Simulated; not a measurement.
# Infrared lines of CaC₂

CaC₂ in the tetragonal space group I4/mmm, with a = 3.820 Å and c = 6.338 Å. The modes were computed with PBEsol by linear response, at the computed lattice constants. Each line is drawn with a width of 12 cm⁻¹, chosen for the plot; the lines are those of transverse modes, and the longitudinal ones of polar modes lie higher.

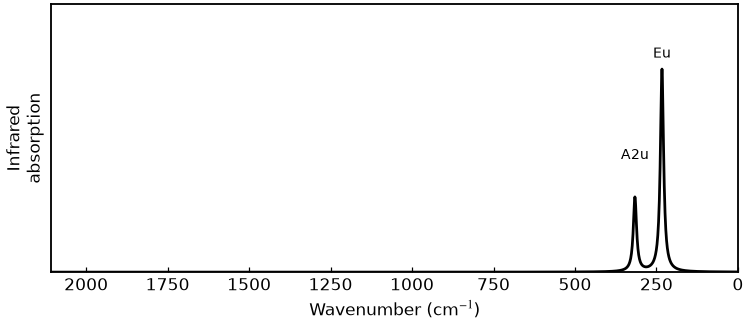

The primitive cell has three atoms, so there are 6 optical modes at the zone centre; they fall on four frequencies. In the infrared spectrum the Eu mode at 233.0 cm⁻¹ stands out.

| frequency (cm⁻¹) | modes | symmetry | infrared (strongest = 100) |
| --- | --- | --- | --- |
| 233.0 | 2 | Eu | 100 |
| 304.5 | 2 | Eg | 0 |
| 316.0 | 1 | A2u | 37 |
| 1862.8 | 1 | A1g | 0 |

Whether CaC₂ takes this structure at room conditions isn't tested here.

Cost of the run (DFPT phonons, PBEsol, CaC2, 3 atoms, k-mesh 10×10×10, cutoff 420 eV): 63 s of wall time on 2 threads of Arm Neoverse V2, shared host.
